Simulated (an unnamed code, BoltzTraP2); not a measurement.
# AlN: deformation potentials from strained cells

Aim: how do the band edges of AlN move and split under small strains? The cell was relaxed beforehand at this level; its volume lies 4.2 % under that of the starting entry.

Method: DFT LDA, scalar-relativistic, plane waves, PAW, in the unnamed code.

## 1. The structure

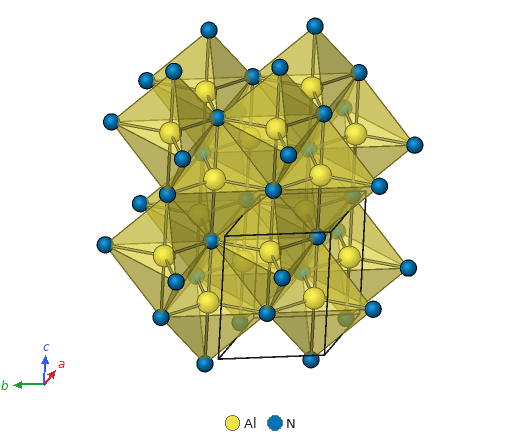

Start, viewed from a free direction; aluminium yellow, nitrogen blue. 2×2×2 cells are drawn. Some periodic images of atoms are drawn too.

## 2. Tight relaxation

The runs that follow take small differences, which need a base closer to rest than an ordinary relaxation gives.

File input.yaml:

```yaml
crystal:
  lattice:
    - [3.2756591287, 0.0, 0.0]
    - [-1.6378295644, 2.8368040196, 0.0]
    - [0.0, 0.0, 4.1018058458]
  atoms:
    - { symbol: Al, position: [0.3333333333, 0.6666666667, 0.75] }
    - { symbol: Al, position: [0.6666666667, 0.3333333333, 0.25] }
    - { symbol: "N", position: [0.3333333333, 0.6666666667, 0.25] }
    - { symbol: "N", position: [0.6666666667, 0.3333333333, 0.75] }
kpoints:
  mp_grid: { grid: [9, 9, 6] }
hamiltonian:
  xc: lda
scf:
  occupations: { method: fixed }
output:
  forces: true
  stress: true
  eigenvalues: true
relax:
  adjacent_minimum: "off"
  f_tol: 0.001
  max_steps: 60
  cell: { stress_tol: 0.01 }
```

Started as:

```sh
$ dft run input.yaml --threads 2 --pin off --max-ram 5120MiB --backend cpu --events-out ev --progress --plain --runs-dir out
```

Numbers of over 12 decimals in the logs are rounded to 6 here.

Log:

```text
Engine: dft, aarch64-unknown-linux-gnu
Pseudopotentials: kind: paw
Pseudopotential: Al, paw, valence charge 3, recommended cutoff 420 eV (normal), Al.paw
Pseudopotential: N, paw, valence charge 5, recommended cutoff 420 eV (normal), N.paw
Functional definition: SPW92
  exchange = slater_x
  correlation = pw_c
Crystal: 4 atoms, lattice volume = 38.116 Å³
Basis set: ecut = 420 eV, 745 PW (Γ)
[...]
cell:  # Å, volume = 38.1156 Å³
    - [3.275659, 2.886747974071952e-11, 0.0]
    - [-1.637830, 2.836804, 0.0]
    - [0.0, 0.0, 4.1018058458]
  atoms:
    - { symbol: Al, position: [0.333333, 0.666667, 0.750000] }
    - { symbol: Al, position: [0.666667, 0.333333, 0.250000] }
    - { symbol: N, position: [0.333333, 0.666667, 0.250000] }
    - { symbol: N, position: [0.666667, 0.333333, 0.750000] }
[key lines of the parts left out:]
SCF converged after 4 iterations
Free energy (F): -1779.353762 eV
Fermi energy:    9.198349 eV
P = ⅓ Tr σ = 0.0017 GPa (0.017 kbar)
```

Run time: 1.4 s. Hardware: 2 threads of Arm Neoverse V2, shared host; peak memory 0.29 GiB.

Little changed from the start: no atom moved by 0.005 Å and no cell edge by 0.1 %.

This step gave:

| Item | Value |
| --- | --- |
| free energy | -1779.3538 eV |
| pressure | 0.001698 GPa |
| energy per atom | -444.8384 eV |
| volume per atom | 9.529 Å³ |
| VBM k | 0, 0, 0 |
| CBM k | 0, 0, 0 |
| gap on the ground-state mesh | 3.618 eV |
| direct gap on the ground-state mesh | 3.618 eV |

## 3. Curvature at the band edges

The curvature is taken from levels at small steps around each extremum, in 13 directions and at two step lengths.

input.yaml, the sections that differ from step 2:

```yaml
scf:
  occupations: { method: gaussian, width: 0.01 }
  n_extra_bands: 10
output:
  eigenvalues: true
  eigenstates:
    kpoints:
      - [0.0, 0.0, 0.0]
      - [0.004170699, -0.002085349, 0.0]
      - [0.0, 0.003611931, 0.0]
      - [0.0, 0.0, 0.005222581]
      - [0.002949129, 0.001079456, 0.0]
      - [0.002949129, -0.004028586, 0.0]
      - [0.002949129, -0.001474565, 0.003692923]
      - [0.002949129, -0.001474565, -0.003692923]
      [... 151 more points cut here ...]
checkpoint:
  read: start.run
  write: ck
  compress: false
  write_wavefunctions: false
  write_every: 100000
# crystal, kpoints, hamiltonian: as in step 2
# relax: removed
```

Log:

```text
[...]
Crystal: 4 atoms, lattice volume = 38.116 Å³
Basis set: ecut = 420 eV, 745 PW (Γ)
Bands: 18, of which v1, the nominal top of the filled ones, is band 8 counted from 1 (7 counted from 0)
Symmetry: 24 space group operations
[...]
k-points: 48 of 486
[...]
--- Band table (eV; the first three rows and the last of 48) ---
  k-point 0: bands = [... 4 lower, 5.8091, 7.5624, 7.5624, 9.1983, 12.8161, 13.7988, 17.4722, 17.4722, ... 6 higher]
  k-point 1: bands = [... 4 lower, 5.9152, 7.4365, 7.4365, 8.5034, 13.3628, 14.1118, 17.2648, 17.2648, ... 6 higher]
  k-point 2: bands = [... 4 lower, 6.2135, 7.0698, 7.0940, 7.0940, 14.3580, 14.8205, 17.1827, 17.1827, ... 6 higher]
  k-point 47: bands = [... 4 lower, 3.8777, 3.8777, 8.3865, 8.3865, 16.0784, 16.0784, 17.6143, 17.6143, ... 6 higher]
[key lines of the parts left out:]
SCF converged after 6 iterations
Free energy (F): -1779.353762 eV
Fermi energy:    11.007226 eV
```

Run time: 2.2 s. Hardware: 2 threads; peak memory 0.28 GiB; 4.1 s of CPU time.

This step gave:

```yaml
gap: 3.618 eV
least_direct_gap_at_the_extrema: 3.618 eV
```

Principal masses from central differences at 0.008 and 0.03 1/Å; none where several bands meet, where no mass tensor could be fitted or where the gap at the point is too small for a parabola. Band extrema:

```csv
band,point,k1,k2,k3,valleys in the zone,degeneracy,E - E_VBM (eV),direct gap there (eV),m1 (m_e),m2 (m_e),m3 (m_e),DOS mass of one valley (m_e),conductivity mass (m_e),non-parabolicity (1/eV)
conduction,Γ,0,0,0,1,1,3.618,3.618,0.323,0.323,0.375,0.34,0.339,-
conduction,M,0,-0.5,0,3,1,3.855,5.27,0.297,0.731,0.881,0.576,0.511,-
valence,Γ,0,0,0,1,1,0,3.618,0.305,0.901,0.901,0.628,0.546,-
```

The refined gap is 3.618 eV, within a few meV of the value on the ground-state mesh.

## 4. Strained cell: uniform, +0.5 %

Uniform scaling of the cell gives the volume potentials and the stiffness against it.

The cell differs from the one that the last finished run ended in (a 3.276 → 3.292 Å, b 3.276 → 3.292 Å, c 4.102 → 4.122 Å).

File input.yaml:

```yaml
crystal:
  lattice:
    - [3.2920374243, 0.0, 0.0]
    - [-1.6460187122, 2.8509880397, 0.0]
    - [0.0, 0.0, 4.122314875]
  atoms:
    - { symbol: Al, position: [0.3333333333, 0.6666666667, 0.75] }
    - { symbol: Al, position: [0.6666666667, 0.3333333333, 0.25] }
    - { symbol: "N", position: [0.3333333333, 0.6666666667, 0.25] }
    - { symbol: "N", position: [0.6666666667, 0.3333333333, 0.75] }
kpoints:
  mp_grid: { grid: [6, 6, 4] }
hamiltonian:
  xc: lda
scf:
  occupations: { method: gaussian, width: 0.01 }
  n_extra_bands: 7
output:
  forces: true
  stress: true
  eigenvalues: true
  eigenstates:
    kpoints:
      - [0.0, 0.0, 0.0]
      - [0.5, 0.5, 0.0]
      - [0.0, 0.5, 0.0]
      - [0.5, 0.0, 0.0]
      - [0.0, 0.0, 0.0]
  write_potential: true
  volumetric_format: npy
```

Log:

```text
[...]
Crystal: 4 atoms, lattice volume = 38.690 Å³
Basis set: ecut = 420 eV, 745 PW (Γ)
Bands: 15, of which v1, the nominal top of the filled ones, is band 8 counted from 1 (7 counted from 0)
Symmetry: 24 space group operations
[...]
k-points: 21 of 144
[...]
k-point 0: bands = [... 4 lower, 5.6642, 7.4027, 7.4027, 9.0081, 12.5159, 13.4851, 17.2021, 17.2021, ... 3 higher]
  k-point 1: bands = [... 4 lower, 5.8964, 7.1293, 7.1293, 7.6374, 13.5734, 14.1449, 16.9099, 16.9099, ... 3 higher]
  k-point 2: bands = [... 4 lower, 6.4907, 6.4907, 6.4907, 6.4907, 14.7815, 14.7815, 17.3736, 17.3736, ... 3 higher]
  k-point 20: bands = [... 4 lower, 3.7641, 3.7641, 8.2137, 8.2137, 15.8524, 15.8524, 17.3020, 17.3020, ... 3 higher]
[key lines of the parts left out:]
SCF converged after 6 iterations
Free energy (F): -1779.347352 eV
Fermi energy:    10.762000 eV
P = ⅓ Tr σ = -3.2935 GPa (-32.935 kbar)
```

Run time: 0.62 s. Hardware: 2 threads; peak memory 0.26 GiB.

A gap read on the k-mesh alone can miss the band edges.

From the run's Fermi level; bands 1 to 8 are filled. Levels at the listed points:

```csv
k1,k2,k3,band 6 (eV),band 7 (eV),band 8 (eV),band 9 (eV),band 10 (eV),band 11 (eV)
0,0,0,-3.359,-3.359,-1.754,1.754,2.723,6.44
0.5,0.5,0,-6.018,-4.72,-3.155,2.059,5.461,5.589
0,0.5,0,-6.018,-4.72,-3.155,2.059,5.461,5.589
0.5,0,0,-6.018,-4.72,-3.155,2.059,5.461,5.589
0,0,0,-3.359,-3.359,-1.754,1.754,2.723,6.44
```

The pressure is -3.29 GPa.

## 5. Strained cell: uniform, -0.5 %

The opposite sign, so that central differences cancel the even orders.

The cell differs from the one that the last finished run ended in (a 3.292 → 3.259 Å, b 3.292 → 3.259 Å, c 4.122 → 4.081 Å).

Edit input.yaml of step 4 so:

```diff
@@ -2,5 +2,5 @@
   lattice:
-    - [3.2920374243, 0.0, 0.0]
-    - [-1.6460187122, 2.8509880397, 0.0]
-    - [0.0, 0.0, 4.122314875]
+    - [3.2592808331, 0.0, 0.0]
+    - [-1.6296404166, 2.8226199995, 0.0]
+    - [0.0, 0.0, 4.0812968166]
   atoms:
```

Log:

```text
[...]
Crystal: 4 atoms, lattice volume = 37.547 Å³
Basis set: ecut = 420 eV, 745 PW (Γ)
Bands: 15, of which v1, the nominal top of the filled ones, is band 8 counted from 1 (7 counted from 0)
Symmetry: 24 space group operations
[...]
k-points: 21 of 144
[...]
k-point 0: bands = [... 4 lower, 5.9571, 7.7251, 7.7251, 9.3923, 13.1201, 14.1177, 17.7473, 17.7473, ... 3 higher]
  k-point 1: bands = [... 4 lower, 6.1930, 7.4478, 7.4478, 8.0249, 14.1418, 14.7673, 17.4304, 17.4304, ... 3 higher]
  k-point 2: bands = [... 4 lower, 6.7971, 6.7971, 6.7971, 6.7971, 15.3514, 15.3514, 17.8984, 17.8984, ... 3 higher]
  k-point 20: bands = [... 4 lower, 3.9941, 3.9941, 8.5623, 8.5623, 16.3086, 16.3086, 17.9317, 17.9317, ... 3 higher]
[key lines of the parts left out:]
SCF converged after 6 iterations
Free energy (F): -1779.347533 eV
Fermi energy:    11.256159 eV
P = ⅓ Tr σ = 3.5155 GPa (35.155 kbar)
```

It took 0.6 s on 2 threads; peak memory 0.26 GiB; 1 s of CPU time.

From the run's Fermi level; bands 1 to 8 are filled. Levels at the listed points:

```csv
k1,k2,k3,band 6 (eV),band 7 (eV),band 8 (eV),band 9 (eV),band 10 (eV),band 11 (eV)
0,0,0,-3.531,-3.531,-1.864,1.864,2.862,6.491
0.5,0.5,0,-6.185,-4.929,-3.294,2.032,5.393,5.76
0,0.5,0,-6.185,-4.929,-3.294,2.032,5.393,5.76
0.5,0,0,-6.185,-4.929,-3.294,2.032,5.393,5.76
0,0,0,-3.531,-3.531,-1.864,1.864,2.862,6.491
```

The pressure is 3.52 GPa.

The run ends at a pressure of 3.52 GPa.

## 6. Strained cell: along x, +0.5 %

A stretch along x gives the potentials and stresses for that axis.

The cell differs from the one that the last finished run ended in (a 3.259 → 3.292 Å, b 3.259 → 3.280 Å, c 4.081 → 4.102 Å).

Edit input.yaml of step 5 so:

```diff
@@ -2,5 +2,5 @@
   lattice:
-    - [3.2592808331, 0.0, 0.0]
-    - [-1.6296404166, 2.8226199995, 0.0]
-    - [0.0, 0.0, 4.0812968166]
+    - [3.2920374243, 0.0, 0.0]
+    - [-1.6460187122, 2.8368040196, 0.0]
+    - [0.0, 0.0, 4.1018058458]
   atoms:
@@ -30 +30,5 @@
   volumetric_format: npy
+relax:
+  adjacent_minimum: "off"
+  f_tol: 0.002
+  max_steps: 30
```

Log:

```text
[...]
--- Relaxed structure (4 steps of the walk, 4 accepted, 0 SCFs on fresh bases) ---
  F+E_penalty+E_count = -1779.35235292 eV   max|allowed force component| = 8.237e-4 eV/Å
  atoms:
    - { symbol: Al, position: [0.333054, 0.666108, 0.75] }
    - { symbol: Al, position: [0.666946, 0.333892, 0.25] }
    - { symbol: N, position: [0.332892, 0.665784, 0.25] }
    - { symbol: N, position: [0.667108, 0.334216, 0.75] }
[key lines of the parts left out:]
SCF converged after 7 iterations
Free energy (F): -1779.352353 eV
Fermi energy:    10.917055 eV
P = ⅓ Tr σ = -1.1792 GPa (-11.792 kbar)
```

The job ended after 2.5 s (2 threads; peak memory 0.28 GiB; 4.7 s of CPU time).

Hardly anything moved in the relaxation; the energy changed by under 0.2 meV an atom.

From the run's Fermi level; bands 1 to 8 are filled. Levels at the listed points:

```
 k1   k2  k3  band 6 (eV)  band 7 (eV)  band 8 (eV)  band 9 (eV)  band 10 (eV)  band 11 (eV)
  0    0   0       -3.415       -3.393       -1.794        1.794         2.765         6.403
0.5  0.5   0       -6.054       -4.791        -3.17        2.069         5.474         5.688
  0  0.5   0       -6.034       -4.777       -3.203        2.015         5.429         5.625
0.5    0   0       -6.054       -4.791        -3.17        2.069         5.474         5.688
  0    0   0       -3.415       -3.393       -1.794        1.794         2.765         6.403
```

## 7. Strained cell: along x, -0.5 %

The same strain reversed: the difference of the two runs gives the linear term.

The cell differs from the one that the last finished run ended in (a 3.292 → 3.259 Å, b 3.280 → 3.272 Å, γ 120.1 → 119.9°).

Edit input.yaml of step 6 so:

```diff
@@ -2,4 +2,4 @@
   lattice:
-    - [3.2920374243, 0.0, 0.0]
-    - [-1.6460187122, 2.8368040196, 0.0]
+    - [3.2592808331, 0.0, 0.0]
+    - [-1.6296404166, 2.8368040196, 0.0]
     - [0.0, 0.0, 4.1018058458]
```

Log:

```text
[...]
Crystal: 4 atoms, lattice volume = 37.925 Å³
Basis set: ecut = 420 eV, 745 PW (Γ)
Bands: 15, of which v1, the nominal top of the filled ones, is band 8 counted from 1 (7 counted from 0)
Symmetry: 8 space group operations
[...]
k-points: 39 of 144
[...]
--- Relaxed structure (4 steps of the walk, 4 accepted, 0 SCFs on fresh bases) ---
  F+E_penalty+E_count = -1779.35237408 eV   max|allowed force component| = 9.567e-4 eV/Å
  atoms:
    - { symbol: Al, position: [0.333619, 0.667238, 0.75] }
    - { symbol: Al, position: [0.666381, 0.332762, 0.25] }
    - { symbol: N, position: [0.333774, 0.667549, 0.25] }
    - { symbol: N, position: [0.666226, 0.332451, 0.75] }
[key lines of the parts left out:]
SCF converged after 6 iterations
Free energy (F): -1779.352374 eV
Fermi energy:    11.097925 eV
P = ⅓ Tr σ = 1.2100 GPa (12.100 kbar)
```

It took 3 s on 2 threads; peak memory 0.28 GiB; 5.1 s of CPU time.

Hardly anything moved in the relaxation; the energy changed by under 0.2 meV an atom.

From the run's Fermi level; bands 1 to 8 are filled. Levels at the listed points:

```
 k1   k2  k3  band 6 (eV)  band 7 (eV)  band 8 (eV)  band 9 (eV)  band 10 (eV)  band 11 (eV)
  0    0   0       -3.497       -3.474       -1.824        1.824         2.817         6.434
0.5  0.5   0       -6.148       -4.857       -3.278        2.023          5.38         5.659
  0  0.5   0       -6.169       -4.871       -3.244        2.077         5.426         5.724
0.5    0   0       -6.148       -4.857       -3.278        2.023          5.38         5.659
  0    0   0       -3.497       -3.474       -1.824        1.824         2.817         6.434
```

## 8. Strained cell: along z, +0.5 %

A stretch along z gives the potentials and stresses for that axis.

The cell differs from the one that the last finished run ended in (a 3.259 → 3.276 Å, c 4.102 → 4.122 Å; other edges change by under 0.2 %).

Edit input.yaml of step 7 so:

```diff
@@ -2,5 +2,5 @@
   lattice:
-    - [3.2592808331, 0.0, 0.0]
-    - [-1.6296404166, 2.8368040196, 0.0]
-    - [0.0, 0.0, 4.1018058458]
+    - [3.2756591287, 0.0, 0.0]
+    - [-1.6378295644, 2.8368040196, 0.0]
+    - [0.0, 0.0, 4.122314875]
   atoms:
@@ -30,5 +30 @@
   volumetric_format: npy
-relax:
-  adjacent_minimum: "off"
-  f_tol: 0.002
-  max_steps: 30
```

Log:

```text
[...]
Crystal: 4 atoms, lattice volume = 38.306 Å³
Basis set: ecut = 420 eV, 745 PW (Γ)
Bands: 15, of which v1, the nominal top of the filled ones, is band 8 counted from 1 (7 counted from 0)
Symmetry: 24 space group operations
[...]
k-points: 21 of 144
[...]
k-point 0: bands = [... 4 lower, 5.7783, 7.5008, 7.5008, 9.1563, 12.7257, 13.7166, 17.4115, 17.4115, ... 3 higher]
  k-point 1: bands = [... 4 lower, 6.0085, 7.2299, 7.2299, 7.7801, 13.7750, 14.3621, 17.1209, 17.1209, ... 3 higher]
  k-point 2: bands = [... 4 lower, 6.5972, 6.5972, 6.5972, 6.5972, 14.9785, 14.9785, 17.5844, 17.5844, ... 3 higher]
  k-point 20: bands = [... 4 lower, 3.8316, 3.8316, 8.3187, 8.3187, 16.0049, 16.0049, 17.4619, 17.4619, ... 3 higher]
[key lines of the parts left out:]
SCF converged after 6 iterations
Free energy (F): -1779.352379 eV
Fermi energy:    10.940965 eV
P = ⅓ Tr σ = -0.9923 GPa (-9.923 kbar)
```

Elapsed: 0.6 s, on 2 threads; peak memory 0.26 GiB; 1 s of CPU time.

[end of part 1 of 2]

[Launcher and loader lines and one remark on files are left out of these logs.]

[Logs are printed without paths, hosts, clocks, repeated set-up lines and the standing remarks that a program may print on its own settings, such as how far it seeks lower states.]

[Hosts, paths, dates, database ids (printed as entryN), source tags and the programs' standing remarks are cut or masked in the printed files.]
